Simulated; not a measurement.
# CH₂AlBClF: a spread of methods and bases, part 2 of 2

Gaussian basis; the settings change from run to run.

## Step 7: r2SCAN0/cc-pVTZ-DK

This run has D3(BJ) dispersion, high accuracy.

Contents of in.yaml:

```yaml
crystal:
  periodic: [false, false, false]
  atoms:
    - {symbol: F, position_ang: [-1.452141, -1.663185, 0.063506]}
    - {symbol: C, position_ang: [-0.949180, -0.460170, 0.242163]}
    - {symbol: Cl, position_ang: [1.734099, -1.810998, -1.289983]}
    - {symbol: B, position_ang: [-1.054205, 0.809841, 0.689480]}
    - {symbol: Al, position_ang: [0.907501, -0.106975, -0.404882]}
    - {symbol: H, position_ang: [-0.849277, 1.932230, 0.963825]}
    - {symbol: H, position_ang: [1.724504, 1.231157, -0.309810]}
basis:
  gaussian: {orbitals: cc-pVTZ-DK}
hamiltonian: {xc: {name: r2SCAN0}, dispersion: d3bj}
accuracy: high
```

Started as:

```bash
$ dft run in.yaml --threads 2 --pin off --events-out ev --progress --plain --max-ram 4352MiB
```

The program printed, shortened:

```text
Warning: the engine holds no damping parameters fitted to this dispersion correction and functional, so the run takes those fitted to r2scan0 beside the three-body term, which d3bj leaves out (hamiltonian.dispersion, under Limitations)
Functional definition: r2SCAN0
  name "r2SCAN0"
  cite "Bursch, Neugebauer, Ehlert & Grimme, J. Chem. Phys. 156, 134105 (2022) doi:10.1063/5.0086040"
  cite "Furness, Kaplan, Ning, Perdew & Sun, J. Phys. Chem. Lett. 11, 8208 (2020) doi:10.1021/acs.jpclett.0c02405"
  cite "Furness, Kaplan, Ning, Perdew & Sun, J. Phys. Chem. Lett. 11, 9248 (2020) doi:10.1021/acs.jpclett.0c03077"
  parent r2scan
[...]
3164 factors; integrals over basis functions are off by at most 3.8e-9 eV
[...]
mean field -23633.04468859 eV, -868.4983732527 hartree, gradient 8.1e-8 eV, S^2 0.000000; 0 other end points of the search recorded, 0 dependent functions left out
reference -23633.04468928 eV, -868.4983732782 hartree; 26, 26 occupied and 160, 160 virtual orbitals, 3164 factors
Total energy: -23633.09544392 eV, -868.5002384765 hartree
Relativity: scalar
```

Run time: 26 s. Hardware: 2 threads of Arm Neoverse V1, shared host; peak memory 1 GiB.

## Step 8: wB97X-V/6-31G

Options: atoms shaken by 0.08 Å, relativity set to none, the search for lower states set to full.

Contents of in.yaml:

```yaml
crystal:
  periodic: [false, false, false]
  atoms:
    - {symbol: F, position_ang: [-1.549921, -1.618407, 0.008975]}
    - {symbol: C, position_ang: [-1.218945, -0.514611, 0.203440]}
    - {symbol: Cl, position_ang: [1.768000, -1.682230, -1.087612]}
    - {symbol: B, position_ang: [-1.151356, 0.825163, 0.630101]}
    - {symbol: Al, position_ang: [1.056070, -0.123670, -0.354406]}
    - {symbol: H, position_ang: [-0.786417, 1.923636, 1.000564]}
    - {symbol: H, position_ang: [1.815572, 1.257337, -0.264925]}
basis:
  gaussian: {orbitals: 6-31G}
hamiltonian: {xc: {name: wB97X-V}, pseudopotentials: {relativity: none}}
scf: {lower_state_search: full}
output: {forces: true}
```

The command is unchanged.

The program printed, shortened:

```text
Functional definition: wB97X-V
  name "wB97X-V"
  cite "Mardirossian & Head-Gordon, Phys. Chem. Chem. Phys. 16, 9904 (2014) doi:10.1039/C3CP54374A"
  cite "Becke, J. Chem. Phys. 107, 8554 (1997) doi:10.1063/1.475007"
  cite "Vydrov & Van Voorhis, J. Chem. Phys. 133, 244103 (2010) doi:10.1063/1.3521275"
[...]
      + integral(e_c_pw_opposite_spin*poly(b97_u_opposite, cos0, cos1)) + vv10(b, c)
673 factors; integrals over basis functions are off by at most 2.1e-4 eV
250 factors; integrals over basis functions are off by at most 4.3e-6 eV
[...]
mean field -23571.12059592 eV, -866.2227048206 hartree, gradient 3.9e-5 eV, S^2 0.000000; 0 other end points of the search recorded, 0 dependent functions left out
[...]
reference -23571.12059403 eV, -866.2227047513 hartree; 26, 26 occupied and 31, 31 virtual orbitals, 673 factors
Total energy: -23571.12059403 eV, -866.2227047513 hartree
Atom 0 at    -1.549921    -1.618407     0.008975 Å, force    -4.341344   -12.960630    -2.334228 eV/Å
Atom 1 at    -1.218945    -0.514611     0.203440 Å, force     5.841498    16.062369     2.984928 eV/Å
Atom 2 at     1.768000    -1.682230    -1.087612 Å, force     3.299605    -7.320594    -3.367434 eV/Å
Atom 3 at    -1.151356     0.825163     0.630101 Å, force     0.725863    -2.492862    -0.780232 eV/Å
Atom 4 at     1.056070    -0.123670    -0.354406 Å, force    -5.245715     7.539875     3.877709 eV/Å
Atom 5 at    -0.786417     1.923636     1.000564 Å, force    -0.486314    -0.824665    -0.387391 eV/Å
Atom 6 at     1.815572     1.257337    -0.264925 Å, force     0.206406    -0.003494     0.006648 eV/Å
Dipole moment:     0.132947     0.207695     0.079466 e Å
```

It took 7.5 s on 2 threads of Arm Neoverse V1, shared host.

Largest force 17.350 eV/Å, dipole 1.24 D.

## Step 9: B2PLYP/def2-TZVP

Set apart from the defaults: a grid of angular degree 23, relativity set to none.

Contents of in.yaml:

```yaml
crystal:
  periodic: [false, false, false]
  atoms:
    - {symbol: F, position_ang: [-1.452141, -1.663185, 0.063506]}
    - {symbol: C, position_ang: [-0.949180, -0.460170, 0.242163]}
    - {symbol: Cl, position_ang: [1.734099, -1.810998, -1.289983]}
    - {symbol: B, position_ang: [-1.054205, 0.809841, 0.689480]}
    - {symbol: Al, position_ang: [0.907501, -0.106975, -0.404882]}
    - {symbol: H, position_ang: [-0.849277, 1.932230, 0.963825]}
    - {symbol: H, position_ang: [1.724504, 1.231157, -0.309810]}
basis:
  gaussian: {orbitals: def2-TZVP, final_grid: {core_spheres: 8, valence_spheres: 7, degree: 23}}
hamiltonian: {xc: {name: B2PLYP}, pseudopotentials: {relativity: none}}
output: {forces: true}
```

The command is unchanged.

The program printed, shortened:

```text
Functional definition: B2PLYP
  name "B2PLYP"
  cite "Grimme, J. Chem. Phys. 124, 034108 (2006) doi:10.1063/1.2148954"
  cite "Becke, Phys. Rev. A 38, 3098 (1988) doi:10.1103/PhysRevA.38.3098"
  cite "Lee, Yang & Parr, Phys. Rev. B 37, 785 (1988) doi:10.1103/PhysRevB.37.785"
[...]
1148 factors; integrals over basis functions are off by at most 8.3e-4 eV
[...]
mean field -23567.63494313 eV, -866.0946094432 hartree, gradient 4.8e-6 eV, S^2 0.000000; 0 other end points of the search recorded, 0 dependent functions left out
13 core orbitals not correlated: weight in the atoms' cores, before any rotation towards them, 1.000 or more for the frozen orbitals, at most 0.000 for the correlated occupied ones
reference -23567.63511734 eV, -866.0946158454 hartree; 13, 13 occupied and 153, 153 virtual orbitals, 1148 factors
second order -24.92167522 eV of doubles, -0.00000000 eV of singles
[...]
Total energy: -23574.36396965 eV, -866.3418966067 hartree
Atom 0 at    -1.452141    -1.663185     0.063506 Å, force    -0.174326    -0.406438    -0.058357 eV/Å
Atom 1 at    -0.949180    -0.460170     0.242163 Å, force     0.180844     0.390025     0.050031 eV/Å
Atom 2 at     1.734099    -1.810998    -1.289983 Å, force     0.047322    -0.071906    -0.042275 eV/Å
Atom 3 at    -1.054205     0.809841     0.689480 Å, force    -0.112361     0.221210     0.116678 eV/Å
Atom 4 at     0.907501    -0.106975    -0.404882 Å, force     0.131265     0.125678    -0.013181 eV/Å
Atom 5 at    -0.849277     1.932230     0.963825 Å, force    -0.016496    -0.149431    -0.040729 eV/Å
Atom 6 at     1.724504     1.231157    -0.309810 Å, force    -0.056247    -0.109139    -0.012168 eV/Å
Dipole moment:    -0.044626     0.390480     0.143085 e Å
```

Wall time 11 s (2 threads of Arm Neoverse V1, shared host); peak memory 0.56 GiB.

Largest force 0.446 eV/Å, dipole 2.01 D.

## Step 10: r2SCANh/STO-3G

Set apart from the defaults: charge +1, multiplicity 2, coordinates scaled by 0.96, D3(BJ) dispersion, high accuracy.

Contents of in.yaml:

```yaml
crystal:
  periodic: [false, false, false]
  atoms:
    - {symbol: F, position_ang: [-1.394055, -1.596658, 0.060966]}
    - {symbol: C, position_ang: [-0.911213, -0.441763, 0.232476]}
    - {symbol: Cl, position_ang: [1.664735, -1.738558, -1.238383]}
    - {symbol: B, position_ang: [-1.012037, 0.777447, 0.661900]}
    - {symbol: Al, position_ang: [0.871201, -0.102696, -0.388686]}
    - {symbol: H, position_ang: [-0.815306, 1.854941, 0.925272]}
    - {symbol: H, position_ang: [1.655524, 1.181910, -0.297418]}
basis:
  gaussian: {orbitals: STO-3G}
total_charge: 1
magnetization: {spin_polarized: true, initial_magnetization: 1}
hamiltonian: {xc: {name: r2SCANh}, dispersion: d3bj}
accuracy: high
output: {forces: true}
```

Same command.

The program printed, shortened:

```text
Warning: the engine holds no damping parameters fitted to this dispersion correction and functional, so the run takes those fitted to r2scanh beside the three-body term, which d3bj leaves out (hamiltonian.dispersion, under Limitations)
Functional definition: r2SCANh
  name "r2SCANh"
  cite "Bursch, Neugebauer, Ehlert & Grimme, J. Chem. Phys. 156, 134105 (2022) doi:10.1063/5.0086040"
  cite "Furness, Kaplan, Ning, Perdew & Sun, J. Phys. Chem. Lett. 11, 8208 (2020) doi:10.1021/acs.jpclett.0c02405"
  cite "Furness, Kaplan, Ning, Perdew & Sun, J. Phys. Chem. Lett. 11, 9248 (2020) doi:10.1021/acs.jpclett.0c03077"
  parent r2scan
[...]
705 factors; integrals over basis functions are off by at most 4.7e-9 eV
[...]
mean field -23295.64736803 eV, -856.0992504181 hartree, gradient 3.7e-8 eV, S^2 0.751925; 3 other end points of the search recorded, 0 dependent functions left out
[...]
reference -23295.64736875 eV, -856.0992504445 hartree; 26, 25 occupied and 9, 10 virtual orbitals, 705 factors
Total energy: -23295.69337335 eV, -856.1009410824 hartree
Atom 0 at    -1.394055    -1.596658     0.060966 Å, force    -1.959912    -4.136977    -0.518555 eV/Å
Atom 1 at    -0.911213    -0.441763     0.232476 Å, force     0.409101    -2.741517    -1.040370 eV/Å
Atom 2 at     1.664735    -1.738558    -1.238383 Å, force     0.228207    -1.294000    -0.508622 eV/Å
Atom 3 at    -1.012037     0.777447     0.661900 Å, force    -1.320527     5.088883     2.162271 eV/Å
Atom 4 at     0.871201    -0.102696    -0.388686 Å, force     2.985742     1.900815    -0.610927 eV/Å
Atom 5 at    -0.815306     1.854941     0.925272 Å, force     0.153648     1.480503     0.408777 eV/Å
Atom 6 at     1.655524     1.181910    -0.297418 Å, force    -0.496259    -0.297706     0.107425 eV/Å
Dipole moment:    -0.743565     0.907546     0.594879 e Å
```

It took 12 s on 2 threads of Arm Neoverse V1, shared host.

Largest force 5.685 eV/Å, ⟨S²⟩ 0.752.

## Step 11: All runs side by side

| level | charge | multiplicity | geometry | functions | energy (eV) | time |
| --- | --- | --- | --- | --- | --- | --- |
| CAM-B3LYP/aug-cc-pVTZ | 0 | 1 | relaxed | 284 | -23583.188 | 17 s |
| SVWN5/ANO-RCC-VTZP | 1 | 2 | relaxed | 186 | -23524.472 | 12 s |
| SPW92/def2-mTZVP | 0 | 1 | shaken, point charge | 107 | -23480.696 | 1.1 s |
| HF/def2-mTZVP | 0 | 1 | relaxed, point charge | 107 | -23527.438 | 0.8 s |
| PBE/pcseg-2 | 0 | 1 | scaled | 186 | -23570.538 | 3.2 s |
| r2SCAN0/cc-pVTZ-DK | 0 | 1 | relaxed | 186 | -23633.095 | 26 s |
| wB97X-V/6-31G | 0 | 1 | shaken | 57 | -23571.121 | 7.5 s |
| B2PLYP/def2-TZVP | 0 | 1 | relaxed | 179 | -23574.364 | 11 s |
| r2SCANh/STO-3G | 1 | 2 | scaled | 35 | -23295.693 | 12 s |

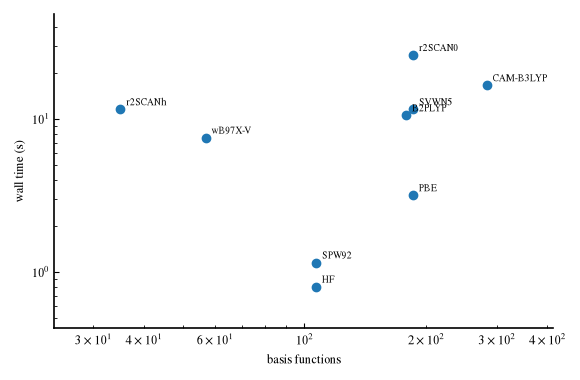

Wall time against the number of basis functions (shared host).

## Step 12: Results

The summary covers parts 1 to 2.

```
                                         quantity                     value
                                             runs                         9
                                         quickest      HF/def2-mTZVP, 0.8 s
                                          slowest  r2SCAN0/cc-pVTZ-DK, 26 s
spread of total energies, same state and geometry                   58.7 eV
                  dipole, same state and geometry            2.01 to 2.31 D
```

What this shows: r2SCAN0/cc-pVTZ-DK took 33 times as long as HF/def2-mTZVP. The jobs differ in tasks and options as well as level. Total energies at one charge and spin differ by 59 eV between levels, so only differences within one level mean anything. Some of these runs are scalar-relativistic and others not, which shifts the totals of all-electron atoms past neon by eV; core potentials, where a basis has them, take the core out of the total altogether. At the PBE0-D4/def2-TZVP geometry and in the same state, runs without warnings or point charges leave forces up to 0.91 eV/Å (CAM-B3LYP/aug-cc-pVTZ), against 17.4 eV/Å where the atoms were moved.
